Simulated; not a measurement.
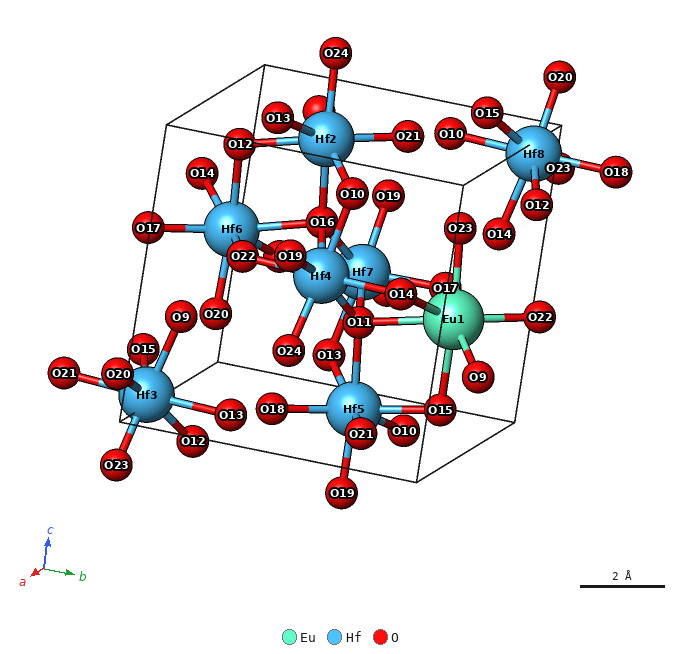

The input geometry (ball-and-stick view of the cell of the calculation, seen slightly off an axis; bonded neighbours outside the cell are drawn too; atoms are numbered from 1 in the order of the input). An atom can appear more than once, as a periodic image.

**Run report: EuHf7O16 (charge −1), single-point calculation (part 1 of 3)**

- system: EuHf7O16 (defect cell, 24 atoms in the cell, total charge −1)
- method: DFT PBE+U, scalar-relativistic, plane waves, PAW, Ueff = 6 eV on Eu f, spin-polarised

The structure derives from a Materials Project entry. It belongs to a series of runs on one base structure; here: search for the state of the open shells. Figures and captions count atoms from 1; the log counts them from 0 in places.

## What the program printed
```
Warning: where an SCF of this run starts from atoms to list the orders of its open shells, Eu (site 0, from 0) starts with 6.32 μB on its 4f shell, in the place of the 6.00 μB that the deck gives it: an open f shell starts with all that it can hold by Hund's first rule. To start from spheres of the given moment, type scf.initial_density.shell_occupations: []
Eu: projections on atomic orbitals take those of the free atom [Kr 4d10] 4f7 5s2 5p6 5d0 6s2, of charge +0.00 (hamiltonian.pseudopotentials.projection_atoms); the dataset's partial waves leave at most 1.0e-3 of an orbital's norm unspanned inside its sphere
Hf: projections on atomic orbitals take those of the free atom [Kr 4d10] 4f14 5s2 5p6 5d2 6s2, of charge +0.00 (hamiltonian.pseudopotentials.projection_atoms); the dataset's partial waves leave at most 4.9e-5 of an orbital's norm unspanned inside its sphere
O: projections on atomic orbitals take those of the free atom [He] 2s2 2p4, of charge +0.00 (hamiltonian.pseudopotentials.projection_atoms); the dataset's partial waves leave at most 1.9e-8 of an orbital's norm unspanned inside its sphere
Engine: dft, aarch64-unknown-linux-gnu
Pseudopotentials: kind: paw
Pseudopotential: Eu, paw, valence charge 17, recommended cutoff 420 eV (normal), Eu.paw
Pseudopotential: Hf, paw, valence charge 26, recommended cutoff 420 eV (normal), Hf.paw
Pseudopotential: O, paw, valence charge 6, recommended cutoff 420 eV (normal), O.paw
Functional definition: PBE
  parameter kappa = 0.804
  parameter beta = 0.06672455060314922
  exchange = pbe_x(kappa = kappa, mu = beta*pi^2/3)
  correlation = pbe_c(beta = beta)
Crystal: 24 atoms, lattice volume = 283.840 Å³
Basis set: ecut = 420 eV, 5549 PW (Γ), exchange–correlation on 96×100×100 points (8 copies of the dense FFT grid, shifted against one another)
Bands: 182, of which v1, the nominal top of the filled ones, is band 148 counted from 1 (147 counted from 0)
Symmetry: 1 space group operations
Space group: P1 (ITA 1), of the structure as read, at distance tolerance 6.6e-5 Å
Magnetic group: BNS 1.1 (UNI 1), of the structure as read, at distance tolerance 6.6e-5 Å
k-points: 1
Non-local potential: Eu, projectors of the file, l = 0: 3, l = 1: 2, l = 2: 2, l = 3: 3
Non-local potential: Hf, projectors of the file, l = 0: 3, l = 1: 2, l = 2: 2, l = 3: 3
Non-local potential: O, projectors of the file, l = 0: 2, l = 1: 2, l = 2: 1
PAW form: soft (Blöchl's): semilocal exchange-correlation on the pseudo side does not see the compensation charge
PAW one-centre angular grid: Eu, 590 points (default); XC on 64 Gauss nodes
PAW one-centre angular grid: Hf, 590 points (default); XC on 64 Gauss nodes
PAW one-centre angular grid: O, 110 points (default); XC on 64 Gauss nodes
Initial density: superposition of atomic densities (chi_scale 0.1, normalization cell, long waves kept (reshape's long-wave potential 0.28 eV rms))
Starting moments: Σ|m| = 6 μB on 1 of 24 sites
Initial wavefunctions: pseudopotential atomic-orbital guess
Functional: x = pbe(κ = 0.804, μ = 0.2195149727645171), c = pbe(β = 0.06672455060314922)
SCF iter   1: F=—  HF=-127925.488268 eV  |F-HF|=—  |Δ(HF+E_count)|=         —  Δρ=5.17e-2 (↑5.17e-2 ↓4.14e-2)  dr2=3.37e1  dr2_m=3.36e-1  M=6.000 μB ∫|m|=6.247 μB  β_m=0.30  ethr=3.10e-3  ⟨swp⟩=6.0  Hψ=1101  notcnv=0  defer=27
Mixer restart at iter 1: flushing history
preconditioner: auto → Resta (q_TF=auto, 2.747 Å⁻¹)  ε∞=5.0  [insulator: Δε(μ)=0.119 eV  Ē_g=18.596 eV  σ=0.020 eV  W_gap=1.00  n_scr=100 (ndim 8)  ℏωp=37.0 eV  f_vac=0.005  D(μ)=0.01/eV (n_scr^D=0)  ε∞_Penn≈5.0]
spin=Collinear: Resta preconditioning applied to the charge; magnetization (m = ρ↑ − ρ↓) channel mixes plain (no charge-response kernel on spin).
SCF iter   2: F=—  HF=-127921.710205 eV  |F-HF|=—  |Δ(HF+E_count)|=    3.78e0  Δρ=3.05e-2 (↑3.05e-2 ↓2.82e-2)  dr2=1.46e1  dr2_m=5.78e-2  M=6.000 μB ∫|m|=6.196 μB  β_m=0.52  ethr=3.10e-3  ⟨swp⟩=2.5  Hψ=722  notcnv=0  defer=51
SCF iter   3: F=—  HF=-127918.974662 eV  |F-HF|=—  |Δ(HF+E_count)|=    2.74e0  Δρ=1.27e-2 (↑1.27e-2 ↓1.18e-2)  dr2=2.47e0  dr2_m=7.19e-3  M=6.000 μB ∫|m|=6.158 μB  β_m=0.53  ethr=3.10e-3  ⟨swp⟩=3.5  Hψ=696  notcnv=0  defer=56
SCF iter   4: F=—  HF=-127918.462383 eV  |F-HF|=—  |Δ(HF+E_count)|=   5.12e-1  Δρ=4.16e-3 (↑4.14e-3 ↓4.16e-3)  dr2=1.73e-1  dr2_m=1.68e-3  M=6.000 μB ∫|m|=6.146 μB  β_m=0.74  ethr=8.33e-4  ⟨swp⟩=3.5  Hψ=739  notcnv=0  defer=56
SCF iter   5: F=—  HF=-127918.551832 eV  |F-HF|=—  |Δ(HF+E_count)|=   8.94e-2  Δρ=2.77e-3 (↑2.77e-3 ↓1.85e-3)  dr2=4.86e-2  dr2_m=1.82e-3  M=6.000 μB ∫|m|=6.166 μB  β_m=0.69  ethr=5.83e-5  ⟨swp⟩=7.5  Hψ=958  notcnv=0  defer=55
Mixer restart at iter 5: flushing history
SCF iter   6: F=—  HF=-127916.601968 eV  |F-HF|=—  |Δ(HF+E_count)|=         —  Δρ=3.63e-3 (↑3.63e-3 ↓6.01e-4)  dr2=1.56e-2  dr2_m=8.76e-3  M=6.000 μB ∫|m|=6.181 μB  β_m=1.00  ethr=1.64e-5  ⟨swp⟩=4.0  Hψ=691  notcnv=0  defer=55
Mixer restart at iter 6: flushing history
SCF iter   7: F=—  HF=-127918.569074 eV  |F-HF|=—  |Δ(HF+E_count)|=    1.97e0  Δρ=1.28e-3 (↑1.28e-3 ↓7.53e-4)  dr2=7.39e-3  dr2_m=7.53e-4  M=6.000 μB ∫|m|=6.166 μB  β_m=0.69  ethr=1.69e-5  ⟨swp⟩=5.5  Hψ=722  notcnv=0  defer=55
SCF iter   8: F=—  HF=-127918.567189 eV  |F-HF|=—  |Δ(HF+E_count)|=   1.88e-3  Δρ=4.99e-4 (↑4.99e-4 ↓4.26e-4)  dr2=2.13e-3  dr2_m=3.28e-5  M=6.000 μB ∫|m|=6.169 μB  β_m=0.57  ethr=2.50e-6  ⟨swp⟩=5.5  Hψ=689  notcnv=0  defer=55
SCF iter   9: F=—  HF=-127918.564829 eV  |F-HF|=—  |Δ(HF+E_count)|=   2.36e-3  Δρ=1.56e-4 (↑1.56e-4 ↓1.52e-4)  dr2=3.11e-4  dr2_m=1.03e-5  M=6.000 μB ∫|m|=6.167 μB  β_m=0.67  ethr=7.19e-7  ⟨swp⟩=3.5  Hψ=671  notcnv=0  defer=55
SCF iter  10: F=—  HF=-127918.565041 eV  |F-HF|=—  |Δ(HF+E_count)|=   2.12e-4  Δρ=9.79e-5 (↑9.79e-5 ↓6.85e-5)  dr2=1.02e-4  dr2_m=3.62e-6  M=6.000 μB ∫|m|=6.166 μB  β_m=0.71  ethr=1.05e-7  ⟨swp⟩=2.0  Hψ=651  notcnv=0  defer=56
SCF iter  11: F=—  HF=-127918.565144 eV  |F-HF|=—  |Δ(HF+E_count)|=   1.03e-4  Δρ=4.02e-5 (↑4.02e-5 ↓2.68e-5)  dr2=8.55e-6  dr2_m=5.31e-7  M=6.000 μB ∫|m|=6.165 μB  β_m=0.86  ethr=3.46e-8  ⟨swp⟩=2.0  Hψ=655  notcnv=0  defer=56
SCF iter  12: F=—  HF=-127924.695637 eV  |F-HF|=—  |Δ(HF+E_count)|=         —  Δρ=1.29e-2 (↑1.29e-2 ↓1.24e-4)  dr2=7.65e-2  dr2_m=1.09e-1  M=6.000 μB ∫|m|=6.156 μB  β_m=1.00  ethr=2.89e-9  ⟨swp⟩=2.0  Hψ=646  notcnv=0  defer=56
Mixer restart at iter 12: flushing history
SCF iter  13: F=—  HF=-127918.470080 eV  |F-HF|=—  |Δ(HF+E_count)|=    6.23e0  Δρ=1.19e-3 (↑1.19e-3 ↓4.38e-4)  dr2=3.11e-3  dr2_m=9.68e-4  M=6.000 μB ∫|m|=6.141 μB  β_m=0.86  ethr=1.69e-5  ⟨swp⟩=6.0  Hψ=867  notcnv=0  defer=56
SCF iter  14: F=—  HF=-127918.472875 eV  |F-HF|=—  |Δ(HF+E_count)|=   2.80e-3  Δρ=5.40e-4 (↑5.40e-4 ↓2.94e-4)  dr2=9.58e-4  dr2_m=1.19e-4  M=6.000 μB ∫|m|=6.142 μB  β_m=0.82  ethr=1.05e-6  ⟨swp⟩=5.0  Hψ=754  notcnv=0  defer=56
SCF iter  15: F=—  HF=-127918.473242 eV  |F-HF|=—  |Δ(HF+E_count)|=         —  Δρ=3.84e-4 (↑3.84e-4 ↓1.25e-4)  dr2=3.63e-4  dr2_m=7.97e-5  M=6.000 μB ∫|m|=6.139 μB  ethr=3.24e-7  ⟨swp⟩=6.0  Hψ=745  notcnv=0  defer=55
Mixer restart at iter 15: flushing history
SCF iter  16: F=—  HF=-127918.565168 eV  |F-HF|=—  |Δ(HF+E_count)|=         —  Δρ=3.02e-5 (↑3.02e-5 ↓2.76e-5)  dr2=6.35e-6  dr2_m=1.70e-7  M=6.000 μB ∫|m|=6.165 μB  β_m=0.82  ethr=2.89e-9  ⟨swp⟩=4.0  Hψ=1068  notcnv=0  defer=56
SCF iter  17: F=—  HF=-127918.565174 eV  |F-HF|=—  |Δ(HF+E_count)|=   6.04e-6  Δρ=2.67e-5 (↑2.67e-5 ↓2.25e-5)  dr2=4.62e-6  dr2_m=1.40e-7  M=6.000 μB ∫|m|=6.165 μB  β_m=0.88  ethr=2.14e-9  ⟨swp⟩=2.0  Hψ=680  notcnv=0  defer=56
SCF iter  18: F=—  HF=-127924.671340 eV  |F-HF|=—  |Δ(HF+E_count)|=         —  Δρ=1.28e-2 (↑1.28e-2 ↓1.16e-4)  dr2=7.62e-2  dr2_m=1.07e-1  M=6.000 μB ∫|m|=6.155 μB  β_m=1.00  ethr=1.56e-9  ⟨swp⟩=2.0  Hψ=624  notcnv=0  defer=56
Mixer restart at iter 18: flushing history
SCF iter  19: F=—  HF=-127922.201675 eV  |F-HF|=—  |Δ(HF+E_count)|=         —  Δρ=1.27e-2 (↑1.27e-2 ↓4.79e-4)  dr2=7.67e-2  dr2_m=1.02e-1  M=6.000 μB ∫|m|=6.174 μB  β_m=1.00  ethr=1.69e-5  ⟨swp⟩=4.0  Hψ=807  notcnv=0  defer=56
Mixer restart at iter 19: flushing history
SCF iter  20: F=—  HF=-127918.560452 eV  |F-HF|=—  |Δ(HF+E_count)|=    3.64e0  Δρ=7.30e-4 (↑7.30e-4 ↓5.39e-4)  dr2=1.66e-3  dr2_m=4.38e-4  M=6.000 μB ∫|m|=6.168 μB  β_m=0.88  ethr=1.69e-5  ⟨swp⟩=4.5  Hψ=838  notcnv=0  defer=56
SCF iter  21: F=—  HF=-127918.561416 eV  |F-HF|=—  |Δ(HF+E_count)|=   9.63e-4  Δρ=4.41e-4 (↑4.41e-4 ↓4.21e-4)  dr2=1.57e-3  dr2_m=2.68e-5  M=6.000 μB ∫|m|=6.166 μB  β_m=0.76  ethr=5.61e-7  ⟨swp⟩=2.5  Hψ=656  notcnv=0  defer=56
SCF iter  22: F=—  HF=-127918.561158 eV  |F-HF|=—  |Δ(HF+E_count)|=   2.58e-4  Δρ=1.34e-4 (↑1.34e-4 ↓1.10e-4)  dr2=7.25e-5  dr2_m=1.33e-5  M=6.000 μB ∫|m|=6.166 μB  β_m=0.88  ethr=5.31e-7  ⟨swp⟩=2.0  Hψ=599  notcnv=0  defer=56
SCF iter  23: F=—  HF=-127918.561343 eV  |F-HF|=—  |Δ(HF+E_count)|=         —  Δρ=5.81e-5 (↑5.81e-5 ↓2.14e-5)  dr2=5.82e-6  dr2_m=2.07e-6  M=6.000 μB ∫|m|=6.165 μB  ethr=2.45e-8  ⟨swp⟩=2.0  Hψ=646  notcnv=0  defer=56
Mixer restart at iter 23: flushing history
SCF iter  24: F=—  HF=-127918.565179 eV  |F-HF|=—  |Δ(HF+E_count)|=         —  Δρ=1.94e-5 (↑1.94e-5 ↓1.51e-5)  dr2=2.03e-6  dr2_m=1.10e-7  M=6.000 μB ∫|m|=6.165 μB  β_m=0.88  ethr=1.56e-9  ⟨swp⟩=3.0  Hψ=904  notcnv=0  defer=56
SCF iter  25: F=—  HF=-127918.565185 eV  |F-HF|=—  |Δ(HF+E_count)|=   6.06e-6  Δρ=1.92e-5 (↑1.92e-5 ↓1.52e-5)  dr2=2.13e-6  dr2_m=9.34e-8  M=6.000 μB ∫|m|=6.165 μB  β_m=0.94  ethr=6.86e-10  ⟨swp⟩=2.0  Hψ=710  notcnv=0  defer=56
SCF iter  26: F=—  HF=-127918.565190 eV  |F-HF|=—  |Δ(HF+E_count)|=   5.75e-6  Δρ=1.84e-5 (↑1.84e-5 ↓1.49e-5)  dr2=2.02e-6  dr2_m=7.73e-8  M=6.000 μB ∫|m|=6.165 μB  β_m=0.28  ethr=6.86e-10  ⟨swp⟩=2.5  Hψ=655  notcnv=0  defer=56
SCF iter  27: F=—  HF=-127918.565202 eV  |F-HF|=—  |Δ(HF+E_count)|=   1.13e-5  Δρ=9.68e-6 (↑9.68e-6 ↓3.48e-6)  dr2=1.37e-7  dr2_m=5.60e-8  M=6.000 μB ∫|m|=6.165 μB  β_m=0.48  ethr=6.84e-10  ⟨swp⟩=2.0  Hψ=654  notcnv=0  defer=56
SCF iter  28: F=—  HF=-127918.565227 eV  |F-HF|=—  |Δ(HF+E_count)|=   2.49e-5  Δρ=8.42e-6 (↑8.42e-6 ↓1.20e-6)  dr2=4.90e-8  dr2_m=4.77e-8  M=6.000 μB ∫|m|=6.165 μB  β_m=0.93  ethr=4.63e-11  ⟨swp⟩=3.5  Hψ=909  notcnv=0  defer=56
SCF iter  29: F=—  HF=-127918.565245 eV  |F-HF|=—  |Δ(HF+E_count)|=   1.81e-5  Δρ=9.08e-6 (↑9.08e-6 ↓3.21e-6)  dr2=1.27e-7  dr2_m=5.03e-8  M=6.000 μB ∫|m|=6.165 μB  β_m=0.46  ethr=1.66e-11  ⟨swp⟩=3.5  Hψ=920  notcnv=0  defer=56
SCF iter  30: F=—  HF=-127918.565269 eV  |F-HF|=—  |Δ(HF+E_count)|=   2.41e-5  Δρ=7.96e-6 (↑7.96e-6 ↓1.70e-6)  dr2=6.34e-8  dr2_m=4.24e-8  M=6.000 μB ∫|m|=6.165 μB  β_m=0.22  ethr=1.66e-11  ⟨swp⟩=4.0  Hψ=944  notcnv=0  defer=56
SCF iter  31: F=—  HF=-127918.565291 eV  |F-HF|=—  |Δ(HF+E_count)|=   2.21e-5  Δρ=7.52e-6 (↑7.52e-6 ↓3.14e-6)  dr2=1.73e-7  dr2_m=3.13e-8  M=6.000 μB ∫|m|=6.165 μB  β_m=0.49  ethr=1.66e-11  ⟨swp⟩=4.0  Hψ=956  notcnv=0  defer=56
SCF iter  32: F=—  HF=-127918.565329 eV  |F-HF|=—  |Δ(HF+E_count)|=   3.80e-5  Δρ=8.00e-6 (↑8.00e-6 ↓4.48e-6)  dr2=3.07e-7  dr2_m=3.16e-8  M=6.000 μB ∫|m|=6.165 μB  β_m=1.00  ethr=1.66e-11  ⟨swp⟩=4.0  Hψ=987  notcnv=0  defer=56
SCF iter  33: F=—  HF=-127918.565342 eV  |F-HF|=—  |Δ(HF+E_count)|=   1.35e-5  Δρ=5.79e-6 (↑5.79e-6 ↓2.47e-6)  dr2=1.20e-7  dr2_m=1.99e-8  M=6.000 μB ∫|m|=6.165 μB  β_m=0.26  ethr=1.66e-11  ⟨swp⟩=4.0  Hψ=945  notcnv=0  defer=56
SCF iter  34: F=—  HF=-127918.565360 eV  |F-HF|=—  |Δ(HF+E_count)|=   1.72e-5  Δρ=4.17e-6 (↑4.17e-6 ↓2.02e-6)  dr2=5.55e-8  dr2_m=9.08e-9  M=6.000 μB ∫|m|=6.165 μB  β_m=0.73  ethr=1.66e-11  ⟨swp⟩=13.0  Hψ=2678  notcnv=0
SCF iter  35: F=—  HF=-127918.565382 eV  |F-HF|=—  |Δ(HF+E_count)|=   2.28e-5  Δρ=1.12e-5 (↑1.12e-5 ↓1.27e-6)  dr2=2.19e-7  dr2_m=7.95e-8  M=6.000 μB ∫|m|=6.165 μB  β_m=0.78  ethr=1.66e-11  ⟨swp⟩=8.5  Hψ=1982  notcnv=0  recentre
SCF iter  36: F=—  HF=-127918.565383 eV  |F-HF|=—  |Δ(HF+E_count)|=   1.38e-7  Δρ=7.35e-6 (↑7.35e-6 ↓1.48e-6)  dr2=7.13e-8  dr2_m=3.53e-8  M=6.000 μB ∫|m|=6.165 μB  β_m=0.96  ethr=1.66e-11  ⟨swp⟩=2.5  Hψ=654  notcnv=0
SCF iter  37: F=—  HF=-127918.565385 eV  |F-HF|=—  |Δ(HF+E_count)|=   2.32e-6  Δρ=7.54e-6 (↑7.54e-6 ↓5.71e-6)  dr2=2.82e-7  dr2_m=1.67e-8  M=6.000 μB ∫|m|=6.165 μB  β_m=0.81  ethr=1.66e-11  ⟨swp⟩=3.0  Hψ=878  notcnv=0
SCF iter  38: F=—  HF=-127918.565385 eV  |F-HF|=—  |Δ(HF+E_count)|=   1.78e-7  Δρ=9.86e-6 (↑9.86e-6 ↓1.90e-6)  dr2=1.76e-7  dr2_m=6.01e-8  M=6.000 μB ∫|m|=6.165 μB  β_m=0.90  ethr=1.66e-11  ⟨swp⟩=3.0  Hψ=837  notcnv=0
SCF iter  39: F=—  HF=-127918.565386 eV  |F-HF|=—  |Δ(HF+E_count)|=   4.78e-7  Δρ=7.16e-6 (↑7.16e-6 ↓2.67e-6)  dr2=1.23e-7  dr2_m=3.07e-8  M=6.000 μB ∫|m|=6.165 μB  β_m=0.95  ethr=1.66e-11  ⟨swp⟩=3.0  Hψ=699  notcnv=0
SCF iter  40: F=—  HF=-127918.565386 eV  |F-HF|=—  |Δ(HF+E_count)|=   4.66e-7  Δρ=3.94e-6 (↑3.94e-6 ↓3.22e-6)  dr2=1.11e-7  dr2_m=3.25e-9  M=6.000 μB ∫|m|=6.165 μB  β_m=0.98  ethr=1.66e-11  ⟨swp⟩=6.0  Hψ=1546  notcnv=0
SCF iter  41: F=—  HF=-127918.565387 eV  |F-HF|=—  |Δ(HF+E_count)|=   7.73e-7  Δρ=3.96e-6 (↑3.96e-6 ↓3.75e-6)  dr2=1.19e-7  dr2_m=2.11e-9  M=6.000 μB ∫|m|=6.165 μB  β_m=0.96  ethr=1.66e-11  ⟨swp⟩=3.0  Hψ=860  notcnv=0
SCF iter  42: F=—  HF=-127918.565387 eV  |F-HF|=—  |Δ(HF+E_count)|=   5.49e-7  Δρ=3.67e-6 (↑3.67e-6 ↓2.06e-6)  dr2=5.26e-8  dr2_m=6.33e-9  M=6.000 μB ∫|m|=6.165 μB  β_m=0.98  ethr=1.66e-11  ⟨swp⟩=3.0  Hψ=1492  notcnv=0
SCF iter  43: F=-127918.565388 eV  HF=-127918.565388 eV  |F-HF|=4.30e-8  |Δ(HF+E_count)|=   2.93e-7  Δρ=3.03e-6 (↑3.03e-6 ↓9.32e-7)  dr2=1.40e-8  dr2_m=5.83e-9  M=6.000 μB ∫|m|=6.165 μB  ethr=1.66e-11  ⟨swp⟩=5.5  Hψ=1462  notcnv=0
SCF 1 converged in 43 iterations: F = -127918.565388 eV  dr2 = 1.40e-8
  greatest PAW one-centre occupation: 1.000 electrons in one spin orbital (limit 2), on the Eu atom at site 0 (counted from 0), in its partial waves of l = 0
Initial density: read from a saved state, or passed on in memory by an earlier SCF of this step, an earlier step, the calling program or the single point that the run made first
Starting moments: Σ|m| = 6 μB on 1 of 24 sites; this step starts from the density that it was given
iter 1 solved again at ethr=1.22e-11 eV; its pass at ethr=3.38e-7 eV (dr2=3.60e-8 eV) is discarded
```

Run time: the PBE+U single point behind this (24 atoms in its input) took 26 s of wall time on 8 threads of Arm Neoverse V1, with a peak memory of 0.78 GiB. Command: `dft run input.yaml --threads 8 --pin off --max-ram 16384MiB --backend cpu --events-out ev --progress --plain --runs-dir out`. The host was shared with other jobs. The program was a development build.
